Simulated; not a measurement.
## Surface bands of Fe(110), 11 layers

Wanted: the surface levels of Fe(110), 11 layers, and its levels against the vacuum.

Method: plane-wave DFT, PBE, built-in PAW, in the first sound run; inputs show where later runs differ.

**What experiment says.**

For Fe (clean (110) face, a compiled value), “Anisotropic work function of elemental crystals” (2019, arxiv:1902.07811) quotes earlier work: work function (clean (110) face, a compiled value) 5.12 eV.

### Step 1. The structure

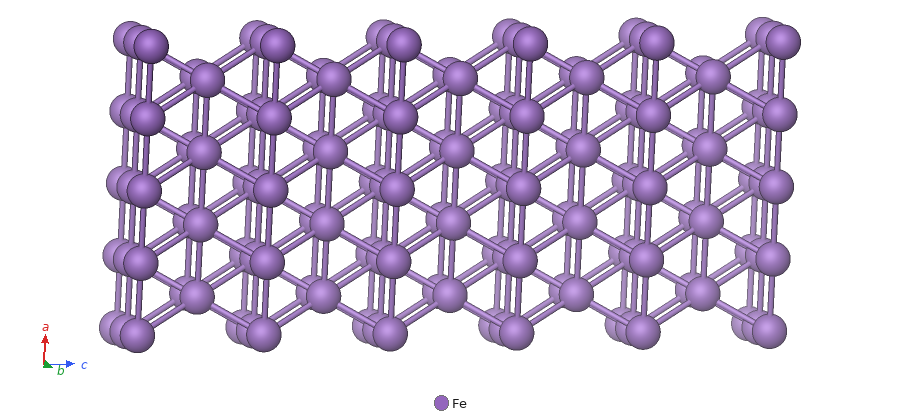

The starting structure, seen from the side, with the c axis across the page (iron purple). 4×2×1 cells are drawn. Some periodic images of atoms are drawn too.

The cell holds 11 atoms: 11 Fe. Cell: a = 2.485 Å, b = 2.485 Å, c = 38.294 Å, α = 90.0°, β = 90.0°, γ = 70.5°. Vacuum lies along c.

### Step 2. Relaxation

The structure is relaxed first, because levels and dipoles at a surface follow the positions of the outer atoms.

Input file input.yaml:

```yaml
crystal:
  lattice:
    - [2.029396462, -1.435, 0.0]
    - [2.029396462, 1.435, 0.0]
    - [0.0, 0.0, 38.2939646201]
  atoms:
    - { symbol: Fe, position: [0.0, 0.0, 0.2350239807], spin: 2.5 }
    - { symbol: Fe, position: [0.5, 0.5, 0.2880191845], spin: 2.5 }
    - { symbol: Fe, position: [0.0, 0.0, 0.3410143884], spin: 2.5 }
    - { symbol: Fe, position: [0.5, 0.5, 0.3940095923], spin: 2.5 }
    - { symbol: Fe, position: [0.0, 0.0, 0.4470047961], spin: 2.5 }
    - { symbol: Fe, position: [0.5, 0.5, 0.5], spin: 2.5 }
    - { symbol: Fe, position: [0.0, 0.0, 0.5529952039], spin: 2.5 }
    - { symbol: Fe, position: [0.5, 0.5, 0.6059904077], spin: 2.5 }
    - { symbol: Fe, position: [0.0, 0.0, 0.6589856116], spin: 2.5 }
    - { symbol: Fe, position: [0.5, 0.5, 0.7119808155], spin: 2.5 }
    - { symbol: Fe, position: [0.0, 0.0, 0.7649760193], spin: 2.5 }
magnetization:
  spin_polarized: true
kpoints:
  mp_grid: { grid: [16, 16, 1] }
hamiltonian:
  xc: pbe
scf:
  occupations: { method: fermi_dirac, width: 0.1 }
  convergence: { dr2_threshold: 1.0e-08 }
efield:
  axis: 3
  dipole_correction: true
  ramp_position: 0.97
  ramp_width: 0.06
relax:
  f_tol: 0.01
  max_steps: 60
  constraints: [{ sites: [3, 4, 5, 6, 7] }]
output:
  write_potential: true
  write_density: true
  volumetric_format: npy
```

Started as:

```
$ dft run input.yaml --threads 4 --pin off --max-ram 6144MiB --backend cpu --events-out ev --progress --plain --runs-dir out
```

Numbers of over 12 decimals in the logs are rounded to 6 here.

The program printed:

```text
Engine: dft, aarch64-unknown-linux-gnu
Pseudopotentials: kind: paw
Pseudopotential: Fe, paw, valence charge 16, recommended cutoff 420 eV (normal), Fe.paw
Functional definition: PBE
  parameter kappa = 0.804
  parameter beta = 0.066725
  exchange = pbe_x(kappa = kappa, mu = beta*pi^2/3)
  correlation = pbe_c(beta = beta)
Crystal: 11 atoms, lattice volume = 223.038 Å³
Basis set: ecut = 420 eV, 4345 PW (Γ), exchange–correlation on 36×36×512 points (8 copies of the dense FFT grid, shifted against one another)
Bands: 123, of which v1, the nominal top of the filled ones, is band 88 counted from 1 (87 counted from 0)
Symmetry: 4 space group operations
k-points: 73 of 256
Non-local potential: Fe, projectors of the file, l = 0: 3, l = 1: 2, l = 2: 3, l = 3: 1
PAW form: soft (Blöchl's): semilocal exchange-correlation on the pseudo side does not see the compensation charge
PAW one-centre angular grid: Fe, 590 points (default); XC on 64 Gauss nodes
Initial density: superposition of atomic densities (neutral atoms: chi_scale 0, normalization atom)
Starting moments: Σ|m| = 27.5 μB on 11 of 11 sites
Initial wavefunctions: pseudopotential atomic-orbital guess
Functional: x = pbe(κ = 0.804, μ = 0.219515), c = pbe(β = 0.066725)
SCF iter   1: F=—  HF=-49282.480019 eV  |F-HF|=—  |Δ(HF+E_count)|=         —  Δρ=5.71e-2 (↑2.97e-2 ↓5.71e-2)  dr2=3.38e1  dr2_m=1.00e0  M=25.652 μB ∫|m|=26.027 μB  β_m=1.00  ethr=3.10e-3  p=-0.000 e·Å  D=-2.04e-13 V/Å  ΔV_dip=0.00 eV  dr2_dipole=9.06e-9  V_vac-E_F(+/−)=7.90/7.90 eV  ⟨swp⟩=7.4  Hψ=77096  notcnv=0  defer=686
Mixer restart at iter 1: flushing history
efield: sawtooth ramp at fractional position 0.9700 (set: `efield.ramp_position`, or a place that a band, a saddle search or an elastic batch's reference lends), width 0.0600; the density the first Hamiltonian is built on has a dipole p = -0.000 e·Å; the dipole correction subtracts the counter field D = -2.04e-13 V/Å, which shifts the + side's vacuum level by +0.00 eV against the − side's; the planar-averaged density in the ramp window peaks in size at 1.6e-5 e/Å³
preconditioner: auto → LDOS  [metal: Δε(μ)=0.001 eV  Ē_g=7.153 eV  σ=0.100 eV  W_gap=0.00  n_scr=30 (ndim 8)  ℏωp=23.3 eV  f_vac=0.386  D(μ)=11.97/eV (n_scr^D=122)]
spin=Collinear: LDOS preconditioning applied to the charge; magnetization (m = ρ↑ − ρ↓) channel mixes plain (no charge-response kernel on spin).
SCF iter   2: F=—  HF=-49278.230711 eV  |F-HF|=—  |Δ(HF+E_count)|=    4.25e0  Δρ=1.50e-2 (↑1.50e-2 ↓1.13e-2)  dr2=3.31e0  dr2_m=2.17e-1  M=25.619 μB ∫|m|=26.635 μB  β_m=0.32  ethr=3.10e-3  p=0.000 e·Å  D=1.07e-6 V/Å  ΔV_dip=-0.00 eV  dr2_dipole=7.46e-9  V_vac-E_F(+/−)=6.53/6.53 eV  ⟨swp⟩=3.2  Hψ=36389  notcnv=0  defer=1556
density mixer auto → msr1: a metal under ldos (density of states about μ 2.90 of a free-electron gas's, 30 screened modes)
SCF iter   3: F=—  HF=-49280.767915 eV  |F-HF|=—  |Δ(HF+E_count)|=    2.54e0  Δρ=7.60e-3 (↑7.60e-3 ↓5.73e-3)  dr2=3.44e-1  dr2_m=5.65e-2  M=25.425 μB ∫|m|=26.634 μB  β_m=0.44  ethr=1.88e-3  p=-0.000 e·Å  D=-2.14e-6 V/Å  ΔV_dip=0.00 eV  dr2_dipole=1.15e-9  V_vac-E_F(+/−)=5.79/5.79 eV  ⟨swp⟩=2.8  Hψ=25115  notcnv=0  defer=1582
SCF iter   4: F=—  HF=-49282.954953 eV  |F-HF|=—  |Δ(HF+E_count)|=    2.19e0  Δρ=5.33e-3 (↑5.33e-3 ↓2.65e-3)  dr2=2.76e-1  dr2_m=1.58e-2  M=25.400 μB ∫|m|=26.728 μB  β_m=0.60  ethr=1.96e-4  p=-0.000 e·Å  D=-3.27e-6 V/Å  ΔV_dip=0.00 eV  dr2_dipole=8.90e-9  V_vac-E_F(+/−)=5.09/5.09 eV  ⟨swp⟩=3.4  Hψ=38723  notcnv=0  defer=1638
SCF iter   5: F=—  HF=-49283.533601 eV  |F-HF|=—  |Δ(HF+E_count)|=         —  Δρ=8.15e-3 (↑8.15e-3 ↓3.93e-3)  dr2=1.08e-1  dr2_m=6.58e-2  M=25.752 μB ∫|m|=27.041 μB  β_m=0.60  ethr=1.57e-4  p=-0.000 e·Å  D=-5.57e-7 V/Å  ΔV_dip=0.00 eV  dr2_dipole=7.91e-8  V_vac-E_F(+/−)=4.96/4.96 eV  ⟨swp⟩=2.1  Hψ=27419  notcnv=0  defer=1644
SCF iter   6: F=—  HF=-49283.612132 eV  |F-HF|=—  |Δ(HF+E_count)|=   7.85e-2  Δρ=2.43e-3 (↑1.13e-3 ↓2.43e-3)  dr2=2.23e-2  dr2_m=2.33e-3  M=25.703 μB ∫|m|=26.999 μB  β_m=0.61  ethr=6.16e-5  p=0.000 e·Å  D=8.65e-9 V/Å  ΔV_dip=-0.00 eV  dr2_dipole=2.40e-8  V_vac-E_F(+/−)=4.81/4.81 eV  ⟨swp⟩=2.1  Hψ=33313  notcnv=0  defer=1667
SCF iter   7: F=—  HF=-49283.613700 eV  |F-HF|=—  |Δ(HF+E_count)|=   1.57e-3  Δρ=2.61e-3 (↑2.61e-3 ↓6.27e-4)  dr2=1.84e-2  dr2_m=4.52e-3  M=25.742 μB ∫|m|=27.063 μB  β_m=0.51  ethr=1.27e-5  p=-0.000 e·Å  D=-3.59e-7 V/Å  ΔV_dip=0.00 eV  dr2_dipole=1.86e-8  V_vac-E_F(+/−)=4.79/4.79 eV  ⟨swp⟩=2.9  Hψ=35720  notcnv=0  defer=1654
SCF iter   8: F=—  HF=-49283.610086 eV  |F-HF|=—  |Δ(HF+E_count)|=   3.61e-3  Δρ=3.63e-4 (↑3.63e-4 ↓2.51e-4)  dr2=1.58e-4  dr2_m=1.51e-4  M=25.713 μB ∫|m|=27.043 μB  β_m=0.53  ethr=1.05e-5  p=-0.000 e·Å  D=-5.96e-7 V/Å  ΔV_dip=0.00 eV  dr2_dipole=3.65e-11  V_vac-E_F(+/−)=4.75/4.75 eV  ⟨swp⟩=2.0  Hψ=25010  notcnv=0  defer=1652
SCF iter   9: F=—  HF=-49283.610186 eV  |F-HF|=—  |Δ(HF+E_count)|=   9.94e-5  Δρ=2.20e-4 (↑2.20e-4 ↓1.20e-4)  dr2=8.46e-5  dr2_m=3.50e-5  M=25.713 μB ∫|m|=27.043 μB  β_m=0.58  ethr=8.95e-8  p=-0.000 e·Å  D=-4.34e-7 V/Å  ΔV_dip=0.00 eV  dr2_dipole=3.79e-11  V_vac-E_F(+/−)=4.74/4.74 eV  ⟨swp⟩=3.0  Hψ=36331  notcnv=0  defer=1652
SCF iter  10: F=—  HF=-49283.610386 eV  |F-HF|=—  |Δ(HF+E_count)|=   2.00e-4  Δρ=9.07e-5 (↑9.07e-5 ↓6.18e-5)  dr2=4.61e-5  dr2_m=4.05e-6  M=25.716 μB ∫|m|=27.044 μB  β_m=0.60  ethr=4.81e-8  p=-0.000 e·Å  D=-2.34e-7 V/Å  ΔV_dip=0.00 eV  dr2_dipole=1.29e-11  V_vac-E_F(+/−)=4.74/4.74 eV  ⟨swp⟩=2.1  Hψ=28608  notcnv=0  defer=1653
SCF iter  11: F=—  HF=-49283.610407 eV  |F-HF|=—  |Δ(HF+E_count)|=   2.12e-5  Δρ=2.67e-5 (↑2.67e-5 ↓2.32e-5)  dr2=4.83e-6  dr2_m=3.14e-7  M=25.717 μB ∫|m|=27.045 μB  β_m=0.61  ethr=2.62e-8  p=-0.000 e·Å  D=-9.98e-8 V/Å  ΔV_dip=0.00 eV  dr2_dipole=4.43e-14  V_vac-E_F(+/−)=4.74/4.74 eV  ⟨swp⟩=2.3  Hψ=26664  notcnv=0  defer=1653
SCF iter  12: F=—  HF=-49283.610408 eV  |F-HF|=—  |Δ(HF+E_count)|=   5.71e-7  Δρ=1.76e-5 (↑1.76e-5 ↓9.15e-6)  dr2=2.08e-6  dr2_m=2.04e-7  M=25.718 μB ∫|m|=27.046 μB  β_m=0.61  ethr=2.75e-9  p=-0.000 e·Å  D=-4.44e-8 V/Å  ΔV_dip=0.00 eV  dr2_dipole=3.96e-13  V_vac-E_F(+/−)=4.74/4.74 eV  ⟨swp⟩=2.7  Hψ=28328  notcnv=0  defer=1653
SCF iter  13: F=—  HF=-49283.610408 eV  |F-HF|=—  |Δ(HF+E_count)|=   9.47e-8  Δρ=6.12e-6 (↑4.78e-6 ↓6.12e-6)  dr2=1.53e-7  dr2_m=3.41e-8  M=25.718 μB ∫|m|=27.046 μB  β_m=0.75  ethr=1.18e-9  p=-0.000 e·Å  D=-4.40e-8 V/Å  ΔV_dip=0.00 eV  dr2_dipole=4.07e-13  V_vac-E_F(+/−)=4.74/4.74 eV  ⟨swp⟩=2.2  Hψ=23672  notcnv=0  defer=1653
[...]
SCF iter   6: F=—  HF=-49283.649369 eV  |F-HF|=—  |Δ(HF+E_count)|=   1.26e-4  Δρ=2.63e-4 (↑2.63e-4 ↓1.28e-4)  dr2=3.79e-4  dr2_m=2.09e-5  M=25.346 μB ∫|m|=26.622 μB  β_m=0.50  ethr=5.00e-7  p=0.000 e·Å  D=3.11e-7 V/Å  ΔV_dip=-0.00 eV  dr2_dipole=1.08e-10  V_vac-E_F(+/−)=4.71/4.71 eV  ⟨swp⟩=2.0  Hψ=24850  notcnv=0  defer=1638
SCF iter   7: F=—  HF=-49283.649309 eV  |F-HF|=—  |Δ(HF+E_count)|=   6.02e-5  Δρ=4.74e-5 (↑3.77e-5 ↓4.74e-5)  dr2=1.57e-5  dr2_m=2.36e-6  M=25.340 μB ∫|m|=26.617 μB  β_m=0.59  ethr=2.15e-7  p=0.000 e·Å  D=1.94e-7 V/Å  ΔV_dip=-0.00 eV  dr2_dipole=1.45e-11  V_vac-E_F(+/−)=4.71/4.71 eV  ⟨swp⟩=2.1  Hψ=24040  notcnv=0  defer=1638
SCF iter   8: F=—  HF=-49283.649312 eV  |F-HF|=—  |Δ(HF+E_count)|=   3.48e-6  Δρ=3.13e-5 (↑3.13e-5 ↓2.11e-5)  dr2=1.12e-5  dr2_m=1.07e-6  M=25.338 μB ∫|m|=26.615 μB  β_m=0.68  ethr=8.90e-9  p=0.000 e·Å  D=1.04e-7 V/Å  ΔV_dip=-0.00 eV  dr2_dipole=9.11e-14  V_vac-E_F(+/−)=4.71/4.71 eV  ⟨swp⟩=2.1  Hψ=27424  notcnv=0  defer=1638
SCF iter   9: F=—  HF=-49283.649314 eV  |F-HF|=—  |Δ(HF+E_count)|=   1.99e-6  Δρ=3.89e-5 (↑3.89e-5 ↓1.50e-5)  dr2=6.13e-6  dr2_m=6.51e-7  M=25.336 μB ∫|m|=26.613 μB  β_m=0.56  ethr=6.34e-9  p=0.000 e·Å  D=2.34e-8 V/Å  ΔV_dip=-0.00 eV  dr2_dipole=1.11e-11  V_vac-E_F(+/−)=4.72/4.72 eV  ⟨swp⟩=2.0  Hψ=24360  notcnv=0  defer=1640
SCF iter  10: F=—  HF=-49283.649314 eV  |F-HF|=—  |Δ(HF+E_count)|=   2.59e-7  Δρ=1.28e-5 (↑1.28e-5 ↓6.20e-6)  dr2=7.10e-7  dr2_m=9.75e-8  M=25.337 μB ∫|m|=26.613 μB  β_m=0.52  ethr=3.48e-9  p=0.000 e·Å  D=8.11e-9 V/Å  ΔV_dip=-0.00 eV  dr2_dipole=3.26e-12  V_vac-E_F(+/−)=4.72/4.72 eV  ⟨swp⟩=2.1  Hψ=23998  notcnv=0  defer=1639
SCF iter  11: F=—  HF=-49283.649314 eV  |F-HF|=—  |Δ(HF+E_count)|=   1.88e-8  Δρ=5.23e-6 (↑5.23e-6 ↓3.35e-6)  dr2=9.85e-8  dr2_m=1.39e-8  M=25.337 μB ∫|m|=26.613 μB  β_m=0.45  ethr=4.03e-10  p=-0.000 e·Å  D=-3.63e-9 V/Å  ΔV_dip=0.00 eV  dr2_dipole=1.55e-13  V_vac-E_F(+/−)=4.72/4.72 eV  ⟨swp⟩=3.3  Hψ=32573  notcnv=0  defer=1640
SCF iter  12: F=—  HF=-49283.649314 eV  |F-HF|=—  |Δ(HF+E_count)|=   2.26e-8  Δρ=1.67e-6 (↑1.67e-6 ↓1.43e-6)  dr2=5.84e-9  dr2_m=3.13e-9  M=25.337 μB ∫|m|=26.613 μB  β_m=0.61  ethr=5.60e-11  p=-0.000 e·Å  D=-6.23e-9 V/Å  ΔV_dip=0.00 eV  dr2_dipole=1.85e-14  V_vac-E_F(+/−)=4.72/4.72 eV  ⟨swp⟩=2.6  Hψ=28600  notcnv=0  defer=1640
SCF iter  13: F=-49283.649314 eV  HF=-49283.649314 eV  |F-HF|=1.30e-9  |Δ(HF+E_count)|=   1.72e-8  Δρ=1.03e-6 (↑8.32e-7 ↓1.03e-6)  dr2=9.70e-9  dr2_m=4.27e-10  M=25.337 μB ∫|m|=26.614 μB  ethr=3.32e-12  p=-0.000 e·Å  D=-7.87e-10 V/Å  ΔV_dip=0.00 eV  dr2_dipole=1.95e-13  V_vac-E_F(+/−)=4.72/4.72 eV  ⟨swp⟩=6.5  Hψ=105247  notcnv=0
SCF 3 converged in 13 iterations: F = -49283.649314 eV  dr2 = 9.70e-9
relax step   3: F+E_penalty+E_count = -49283.64931376 eV  Δ(F+E_penalty+E_count) = -1.233e-2 eV  max|allowed force component| = 9.559e-3 eV/Å  Δτ_max = 0.0924 Å  (13 SCF iters, accepted)
NSCF: frozen V_eff on 73 k-points
the band table was solved once a step of the walk had ended and its energy, with any forces and stress, was formed, with the checks that follow a solve (92930 applications of the Hamiltonian). They found nothing against the state; the energy, forces and stress were not computed again (output.eigenvalues in the input reference)
solved again in the potential of the output density, not every published eigenvalue holds within its bar: in spin ↑, 41 eigenvalues moved, the lowest at band 113; the one that moved furthest (k=0, band 113), published at 13.684 eV, moved by -0.0048 eV, against a bar of 0.0032 eV; in spin ↓, 50 eigenvalues moved, the lowest at band 112; the one that moved furthest (k=0, band 113), published at 13.778 eV, moved by -0.0 [...]
WARN: The output density's exchange-correlation potential varies sharply where the density is thin. Do not read a vacuum level from v_tot or v_xc, or from such a field of the output density. On a cell that repeats whose density bears no net charge and no dipole along the vacuum's axis use v_es (v_loc + v_h of the components); under efield.dipole_correction with no amplitude use v_es + v_field, which holds any externa [...]
SCF converged after 13 iterations
Magnetization: 25.3366 μB (100.6683 up, 75.3317 down)
Absolute magnetization: 26.6144 μB (∫|ρ↑−ρ↓|, with the PAW one-centre terms)
Spin contamination: 0.4608 ħ² per cell (⟨S²⟩ above its minimum at these occupations)
Per-site moments (μB) at R_I (Å): [(2.600987, 1.004811), (2.326332, 1.004811), (2.220245, 1.005164), (2.240962, 1.005164), (2.299792, 1.025266), (2.303708, 1.025266), (2.299792, 1.025266), (2.240962, 1.005164), (2.220245, 1.005164), (2.326331, 1.004811), (2.600987, 1.004811)]
Free energy (F): -49283.649314 eV
Harris-Foulkes:  -49283.649314 eV  (|F-HF|=1.30e-9)
Internal energy: -49283.261917 eV  (E = F + TS)
E sigma→0 (E₀):  -49283.455616 eV
Entropy (-TS):   -0.387397 eV (-35.218 meV/atom)
Fermi energy:    8.403599 eV
Dipole field:    D = -0.000001 V/Å  (p = -0.000001 e·Å, saw-weighted, corrected)
Work function:   Φ+ = 4.7205 eV   Φ− = 4.7205 eV
Levels:          The Fermi level and band energies are counted from a zero that moves with the ramp; work functions are not
--- Per-component energies (eV) ---
  E_band       = -4099.339112
  E_kinetic    = 3844.136348
  E_local      = -580571.708400  (includes V_loc(G=0)·N_el)
  E_nonlocal   = 2414.603756
  E_hartree    = 287586.690660
  E_xc         = -1290.612459
  E_vxc        = -1661.418894  (∫ρ·V_xc dr)
  E_paw        = -15035.950035  (= ΣΔE_a)
  E_vpaw       = -3298.354405  (= ΣTr[D̂ρ^β])
  E_aug_tail   = 0.008661  (compensation charges beyond the density's cutoff)
  E_efield     = 0.000000  (sawtooth field / dipole correction)
  E_vefield    = 0.000000  (∫n·V_field dr)
  E_ewald      = 253769.569553
  E_smearing   = -0.387397  (= −TS)
  E_closure    = -0.000000  (closes the sum)
  Σ components = -49283.649314   (vs F -49283.649314, Δ=0.00e0)
--- Forces (eV/Å), atoms counted from 1 ---
  atom   1  Fe     0.00000000     0.00000000    -0.00864114
  atom   2  Fe     0.00000000     0.00000000     0.00238637
  atom   3  Fe     0.00000000     0.00000000    -0.00955881
  atom   4  Fe     0.00000000     0.00000000     0.25817328
  atom   5  Fe     0.00000000     0.00000000    -0.00496855
  atom   6  Fe     0.00000000     0.00000000     0.00000018
  atom   7  Fe     0.00000000     0.00000000     0.00496824
  atom   8  Fe     0.00000000     0.00000000    -0.25817275
  atom   9  Fe     0.00000000     0.00000000     0.00955843
  atom  10  Fe     0.00000000     0.00000000    -0.00238660
  atom  11  Fe     0.00000000     0.00000000     0.00864140
  max |Σ_I F_I| component: 5.16e-8 eV/Å
--- Band table (eV; the first three rows and the last of 146) ---
  k-point 0 ↑: bands = [... 84 lower, 7.2130, 7.2489, 7.2489, 7.2615, 7.2748, 7.2852, 7.3050, 7.3080, ... 31 higher]
  k-point 1 ↑: bands = [... 84 lower, 7.1349, 7.1616, 7.1896, 7.2197, 7.2457, 7.2652, 7.2695, 7.2857, ... 31 higher]
  k-point 2 ↑: bands = [... 84 lower, 7.0458, 7.0958, 7.1333, 7.1334, 7.1761, 7.2324, 7.2365, 7.2736, ... 31 higher]
  k-point 72 ↓: bands = [... 84 lower, 10.2158, 10.4671, 10.4967, 10.6663, 10.6764, 10.6947, 10.7000, 10.7662, ... 31 higher]
--- Relaxed structure (3 steps of the walk, 3 accepted, 0 SCFs on fresh bases) ---
  F+E_penalty+E_count = -49283.64931376 eV   max|allowed force component| = 9.559e-3 eV/Å
  atoms:
    - { symbol: Fe, position: [0.0, 0.0, 0.239243] }
    - { symbol: Fe, position: [0.5, 0.5, 0.290645] }
    - { symbol: Fe, position: [0.0, 0.0, 0.342581] }
    - { symbol: Fe, position: [0.5, 0.5, 0.3940095923] }
    - { symbol: Fe, position: [0.0, 0.0, 0.447005] }
    - { symbol: Fe, position: [0.5, 0.5, 0.5] }
    - { symbol: Fe, position: [0.0, 0.0, 0.5529952039] }
    - { symbol: Fe, position: [0.5, 0.5, 0.6059904077] }
    - { symbol: Fe, position: [0.0, 0.0, 0.657419] }
    - { symbol: Fe, position: [0.5, 0.5, 0.709355] }
    - { symbol: Fe, position: [0.0, 0.0, 0.760757] }
```

Run time: 12 min. Hardware: 4 threads of Arm Neoverse V1, shared host; peak memory 2.8 GiB.

(Continued in part 2 of 3.)

[Logs are printed without paths, hosts, clocks, repeated set-up lines and the standing remarks that a program may print on its own settings, such as how far it seeks lower states.]

[Hosts, paths, dates, database ids (printed as entryN), source tags and the programs' standing remarks are cut or masked in the printed files.]

[Maps of the electrostatic potential energy from the program leave out the sawtooth potential of an applied field or a dipole correction, so their vacuum need not be flat; planar profiles and work functions include it.]
